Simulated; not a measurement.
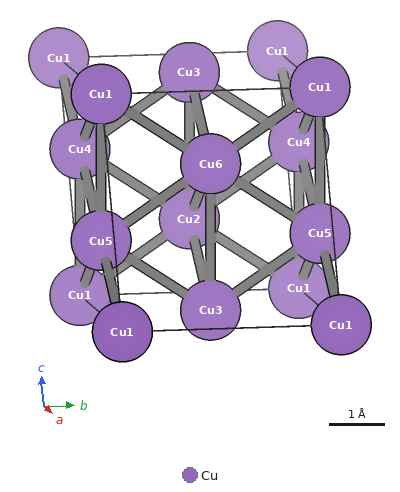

Fig. 1: The structure as given in the input (ball-and-stick view of the cell of the calculation, seen slightly off an axis; atoms are numbered from 1 in the order of the input). An atom can appear more than once, as a periodic image.

# Run report: Cu, geometry relaxation (part 1 of 2)

- system: Cu (I4/mmm, 6 atoms in the cell)
- method: DFT PBEsol, scalar-relativistic, plane waves, PAW, no spin polarisation

The structure derives from a Materials Project entry. It belongs to a series of runs on one base structure; here: 0 of 6 Cu sites taken by Mn, cell and atoms relaxed. Figures and captions count atoms from 1; the log counts them from 0 in places.

## The input
```yaml
crystal:
  lattice:
    - [2.8901834593, 2.8901834593, 0.0]
    - [-2.8901834593, 2.8901834593, 0.0]
    - [-1.4450917296, -1.4450917296, 4.0800215972]
  atoms:
    - { symbol: Cu, position: [0.0, 0.0, 0.0] }
    - { symbol: Cu, position: [0.1666666667, 0.5, 0.3333333333] }
    - { symbol: Cu, position: [0.5, 0.5, 0.0] }
    - { symbol: Cu, position: [0.3333333333, 0.0, 0.6666666667] }
    - { symbol: Cu, position: [0.6666666667, 0.0, 0.3333333333] }
    - { symbol: Cu, position: [0.8333333333, 0.5, 0.6666666667] }
basis:
  ecutwfc: 420
kpoints:
  mp_grid: { grid: [10, 10, 10] }
hamiltonian:
  xc: pbesol
scf:
  occupations: { method: gaussian, width: 0.1 }
output:
  forces: true
  stress: true
  eigenvalues: true
relax:
  adjacent_minimum: "off"
  f_tol: 0.015
  max_steps: 60
  cell: { stress_tol: 0.15 }
```

Launch command:
```bash
dft run input.yaml --threads 1 --pin off --max-ram 2560MiB --backend cpu --events-out ev --progress --plain --runs-dir out
```

## The program's output
```
Engine: dft, aarch64-unknown-linux-gnu
Pseudopotentials: kind: paw
Pseudopotential: Cu, paw, valence charge 19, recommended cutoff 420 eV (normal), Cu.paw
Functional definition: PBEsol
  exchange = pbesol_x
  correlation = pbesol_c
Crystal: 6 atoms, lattice volume = 68.162 Å³
Basis set: ecut = 420 eV, 1351 PW (Γ), exchange–correlation on 60×60×64 points (8 copies of the dense FFT grid, shifted against one another)
Bands: 69, of which v1, the nominal top of the filled ones, is band 57 counted from 1 (56 counted from 0)
Symmetry: 48 space group operations
Space group: I4/mmm (ITA 139), of the structure as read, at distance tolerance 4.1e-5 Å
k-points: 186 of 1000
Non-local potential: Cu, projectors of the file, l = 0: 3, l = 1: 2, l = 2: 3, l = 3: 1
PAW form: soft (Blöchl's): semilocal exchange-correlation on the pseudo side does not see the compensation charge
PAW frozen core: Cu, regenerated for the run's functional, and the local potential with it (the file was generated under x = pbe(κ = 0.804, μ = 0.2195149727645171), c = pbe(β = 0.06672455060314922))
PAW one-centre angular grid: Cu, 590 points (default); XC on 64 Gauss nodes
Initial density: superposition of atomic densities (neutral atoms: chi_scale 0, normalization atom), corrected by the library's trained network
Initial wavefunctions: pseudopotential atomic-orbital guess
Functional: x = pbesol(κ = 0.804, μ = 0.12345679012345678), c = pbesol(β = 0.046)
SCF iter   1: F=—  HF=-39532.450036 eV  |F-HF|=—  |Δ(HF+E_count)|=         —  Δρ=2.16e-2  dr2=1.63e-1  ethr=1.77e-3  ⟨swp⟩=5.0  Hψ=40737  notcnv=0  defer=339
preconditioner: auto → Kerker (q_TF=auto, 2.972 Å⁻¹)  [metal: Δε(μ)=0.003 eV  Ē_g=10.537 eV  σ=0.100 eV  W_gap=0.02  n_scr=24 (ndim 8)  ℏωp=36.5 eV  f_vac=0.000  D(μ)=2.01/eV (n_scr^D=20)]
SCF iter   2: F=—  HF=-39532.414724 eV  |F-HF|=—  |Δ(HF+E_count)|=   3.53e-2  Δρ=2.47e-3  dr2=2.62e-3  ethr=1.43e-4  ⟨swp⟩=2.0  Hψ=21567  notcnv=0  defer=987
SCF iter   3: F=—  HF=-39532.413317 eV  |F-HF|=—  |Δ(HF+E_count)|=   1.41e-3  Δρ=2.46e-3  dr2=2.67e-3  ethr=2.30e-6  ⟨swp⟩=2.8  Hψ=24140  notcnv=0  defer=987
SCF iter   4: F=—  HF=-39532.412311 eV  |F-HF|=—  |Δ(HF+E_count)|=   1.01e-3  Δρ=2.42e-4  dr2=1.41e-5  ethr=2.30e-6  ⟨swp⟩=2.1  Hψ=15186  notcnv=0  defer=987
SCF iter   5: F=—  HF=-39532.412379 eV  |F-HF|=—  |Δ(HF+E_count)|=   6.75e-5  Δρ=5.18e-5  dr2=1.36e-6  ethr=1.24e-8  ⟨swp⟩=2.0  Hψ=22497  notcnv=0  defer=987
SCF iter   6: F=-39532.412388 eV  HF=-39532.412388 eV  |F-HF|=9.48e-9  |Δ(HF+E_count)|=   8.59e-6  Δρ=1.01e-5  dr2=5.00e-8  ethr=8.77e-11  ⟨swp⟩=7.6  Hψ=65030  notcnv=0
SCF 1 converged in 6 iterations: F = -39532.412388 eV  dr2 = 5.00e-8
  greatest PAW one-centre occupation: 1.000 electrons in one spin orbital (limit 2), on the Cu atom at site 5 (counted from 0), in its partial waves of l = 0
relax step   1: F+E_penalty+E_count = -39532.41238753 eV  Δ(F+E_penalty+E_count) = +0.000e0 eV  max|allowed force component| = 2.146e-26 eV/Å  Δτ_max = 0.0000 Å  P = +0.013 GPa  Ω = 68.162 Å³  (6 SCF iters, dr2 threshold 1.00e-7 eV, accepted)
Crystal: 6 atoms, lattice volume = 68.165 Å³
Initial density: handed on by an earlier stage of this run
Initial wavefunctions: those handed on with the density
iter 1 solved again at ethr=7.30e-10 eV; its pass at ethr=3.10e-3 eV (dr2=8.32e-7 eV) is discarded
SCF iter   1: F=—  HF=-39532.412413 eV  |F-HF|=—  |Δ(HF+E_count)|=         —  Δρ=3.93e-5  dr2=3.01e-7  ethr=7.30e-10  ⟨swp⟩=3.0  Hψ=56967  notcnv=0
preconditioner: auto → Kerker (q_TF=auto, 2.972 Å⁻¹)  [metal: Δε(μ)=0.009 eV  Ē_g=10.618 eV  σ=0.100 eV  W_gap=0.05  n_scr=24 (ndim 8)  ℏωp=36.5 eV  f_vac=0.000  D(μ)=2.04/eV (n_scr^D=20)]
iter 2 did not close the SCF: its close was put off for the readings that it lacked (scf_convergence_deferred on its scf_iter line)
SCF iter   2: F=-39532.412422 eV  HF=-39532.412422 eV  |F-HF|=1.91e-8  |Δ(HF+E_count)|=   8.63e-6  Δρ=2.00e-5  dr2=8.01e-8  ethr=2.64e-10  ⟨swp⟩=2.6  Hψ=18640  notcnv=0
iter 3 did not close the SCF: its close was put off for the readings that it lacked (scf_convergence_deferred on its scf_iter line)
SCF iter   3: F=-39532.412422 eV  HF=-39532.412422 eV  |F-HF|=9.16e-9  |Δ(HF+E_count)|=   9.92e-9  Δρ=6.36e-6  dr2=1.12e-8  ethr=7.03e-11  ⟨swp⟩=2.1  Hψ=17582  notcnv=0
iter 4 did not close the SCF: its close was put off for the readings that it lacked (scf_convergence_deferred on its scf_iter line)
SCF iter   4: F=-39532.412422 eV  HF=-39532.412422 eV  |F-HF|=3.42e-10  |Δ(HF+E_count)|=   1.12e-9  Δρ=1.72e-6  dr2=1.24e-9  ethr=9.82e-12  ⟨swp⟩=2.0  Hψ=18617  notcnv=0
iter 5 did not close the SCF: its close was put off for the readings that it lacked (scf_convergence_deferred on its scf_iter line)
SCF iter   5: F=-39532.412422 eV  HF=-39532.412422 eV  |F-HF|=7.28e-12  |Δ(HF+E_count)|=  7.28e-12  Δρ=3.00e-7  dr2=4.05e-11  ethr=1.09e-12  ⟨swp⟩=2.4  Hψ=17216  notcnv=0
SCF iter   6: F=-39532.412422 eV  HF=-39532.412422 eV  |F-HF|=7.28e-12  |Δ(HF+E_count)|=    0.00e0  Δρ=9.46e-8  dr2=4.27e-12  ethr=1.00e-12  ⟨swp⟩=1.3  Hψ=26832  notcnv=0
the search or the solves at the SCF's close seem to have found levels that the self-consistency loop had missed (the run counts 1). By its estimate they hold under 1e-12 electrons; where the run keeps them, the occupations were computed again with them
SCF 2 converged in 6 iterations: F = -39532.412422 eV  dr2 = 4.27e-12
relax step   2: F+E_penalty+E_count = -39532.41242199 eV  Δ(F+E_penalty+E_count) = -3.446e-5 eV  max|allowed force component| = 9.553e-28 eV/Å  Δτ_max = 0.0000 Å  P = +0.007 GPa  Ω = 68.165 Å³  energy of the carried Pulay correction = -2.848e-6 eV  (6 SCF iters, dr2 threshold 1.01e-7 eV, accepted)
Initial wavefunctions: pseudopotential atomic-orbital guess (no wavefunctions were taken with the density)
iter 1 solved again at ethr=7.24e-10 eV; its pass at ethr=3.10e-3 eV (dr2=8.26e-7 eV) is discarded
SCF iter   1: F=—  HF=-39532.412419 eV  |F-HF|=—  |Δ(HF+E_count)|=         —  Δρ=8.66e-7  dr2=9.73e-11  ethr=7.24e-10  ⟨swp⟩=4.2  Hψ=88114  notcnv=0
iter 2 did not close the SCF: its close was put off for the readings that it lacked (scf_convergence_deferred on its scf_iter line)
SCF iter   2: F=-39532.412427 eV  HF=-39532.412427 eV  |F-HF|=2.91e-11  |Δ(HF+E_count)|=   7.76e-6  Δρ=5.18e-7  dr2=2.81e-11  ethr=1.00e-12  ⟨swp⟩=2.2  Hψ=23611  notcnv=0
iter 3 did not close the SCF: its close was put off for the readings that it lacked (scf_convergence_deferred on its scf_iter line)
SCF iter   3: F=-39532.412427 eV  HF=-39532.412427 eV  |F-HF|=6.55e-11  |Δ(HF+E_count)|=  3.64e-11  Δρ=3.39e-7  dr2=4.17e-11  ethr=1.00e-12  ⟨swp⟩=1.0  Hψ=12834  notcnv=0
iter 4 did not close the SCF: its close was put off for the readings that it lacked (scf_convergence_deferred on its scf_iter line)
SCF iter   4: F=-39532.412427 eV  HF=-39532.412427 eV  |F-HF|=2.18e-11  |Δ(HF+E_count)|=  1.46e-11  Δρ=1.02e-7  dr2=4.20e-12  ethr=1.00e-12  ⟨swp⟩=1.0  Hψ=12834  notcnv=0
iter 5 did not close the SCF: its close was put off for the readings that it lacked (scf_convergence_deferred on its scf_iter line)
SCF iter   5: F=-39532.412427 eV  HF=-39532.412427 eV  |F-HF|=0.00e0  |Δ(HF+E_count)|=  7.28e-12  Δρ=4.02e-8  dr2=4.22e-13  ethr=1.00e-12  ⟨swp⟩=1.0  Hψ=12834  notcnv=0
SCF iter   6: F=-39532.412427 eV  HF=-39532.412427 eV  |F-HF|=7.28e-12  |Δ(HF+E_count)|=  1.46e-11  Δρ=2.40e-8  dr2=1.68e-13  ethr=1.00e-12  ⟨swp⟩=1.3  Hψ=26895  notcnv=0
SCF 3 converged in 6 iterations: F = -39532.412427 eV  dr2 = 1.68e-13
relax step   3: F+E_penalty+E_count = -39532.41242709 eV  Δ(F+E_penalty+E_count) = -5.105e-6 eV  max|allowed force component| = 4.165e-28 eV/Å  Δτ_max = 0.0000 Å  P = +0.007 GPa  Ω = 68.165 Å³  stress off target by 1.34e-1 GPa  SCF on the basis re-selected at this cell (its energy is not comparable with the rows above)  (6 SCF iters)
```

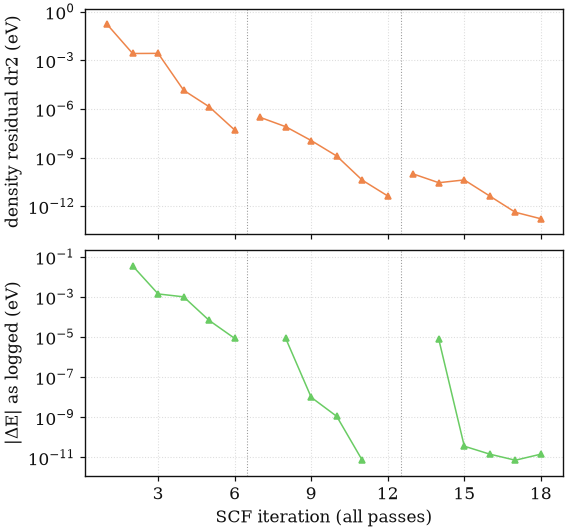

Fig. 2: Convergence of the self-consistent field: density residual dr2 and size of the energy change against the SCF iteration. The dotted lines part the SCF passes of the relaxation: geometry steps, rejected trials and re-solves on a re-selected basis. The passes take 6, 6 and 6 iterations.

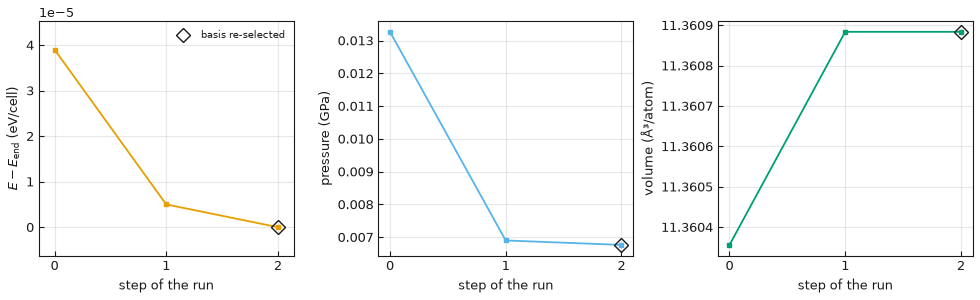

Fig. 3: Progress of the relaxation, step by step (the first geometry is step 0 here and step 1 in the log). Over 1 geometry step the energy falls by next to nothing (0.0 meV per cell of the calculation). All forces vanish by symmetry, so only the cell relaxes. Pressure: 0.01 GPa at the start and 0.01 GPa at the end. The atoms keep their places relative to the cell (all moves are under 0.005 Å). The space group stays I4/mmm (No. 139). A last SCF at the same geometry on a re-selected plane-wave basis shifts the energy by next to nothing (0.0 meV per cell of the calculation). (Atoms are counted from 1 in the order of the input.)

```
basis re-selected at this cell: Δ(F+E_penalty+E_count) = -5.105e-6 eV, ΔP = -0.000 GPa vs the last step (what re-selecting the basis moved, of the pressure what is left beyond the Pulay correction that the steps carried, after the strain that the cell walked since its last selection, with what the two solves' SCF thresholds leave and, on support functions, any second-order correction that the steps lacked; it is no measure of the basis error at this ecutwfc). This SCF's stress stands 1.34e-1 GPa from its target on what of the cell is left free (relax.cell.stress_tol is 1.50e-1 GPa) and its largest allowed force component is 4.17e-28 eV/Å (relax.f_tol is 1.50e-2 eV/Å): within both
SCF converged after 6 iterations
Free energy (F): -39532.412427 eV
Harris-Foulkes:  -39532.412427 eV  (|F-HF|=7.28e-12)
Internal energy: -39532.402240 eV  (E = F + TS)
E sigma→0 (E₀):  -39532.407334 eV
Entropy (-TS):   -0.010187 eV (-1.698 meV/atom)
Fermi energy:    17.442080 eV
--- Per-component energies (eV) ---
  E_band       = -2082.691863
  E_kinetic    = 1803.605828
  E_local      = -23868.127075  (includes V_loc(G=0)·N_el)
  E_nonlocal   = 2347.667935
  E_hartree    = 10510.796124
  E_xc         = -536.083491
  E_vxc        = -694.904584  (∫ρ·V_xc dr)
  E_paw        = -9755.869679  (= ΣΔE_a)
  E_vpaw       = -2692.527700  (= ΣTr[D̂ρ^β])
  E_aug_tail   = 0.001406  (compensation charges beyond the density's cutoff)
  E_ewald      = -20035.630501
  E_core_change = 1.237213  (= ΣΔE_core)
  E_smearing   = -0.010187  (= −TS)
  E_closure    = -0.000000  (closes the sum)
  Σ components = -39532.412427   (vs F -39532.412427, Δ=0.00e0)
```

The PBEsol cell relaxation behind this (6 atoms in its input) needed 2.6 min of wall time on one thread of Arm Neoverse V2, with a peak memory of 0.82 GiB. The host was shared, and the program was a development build.
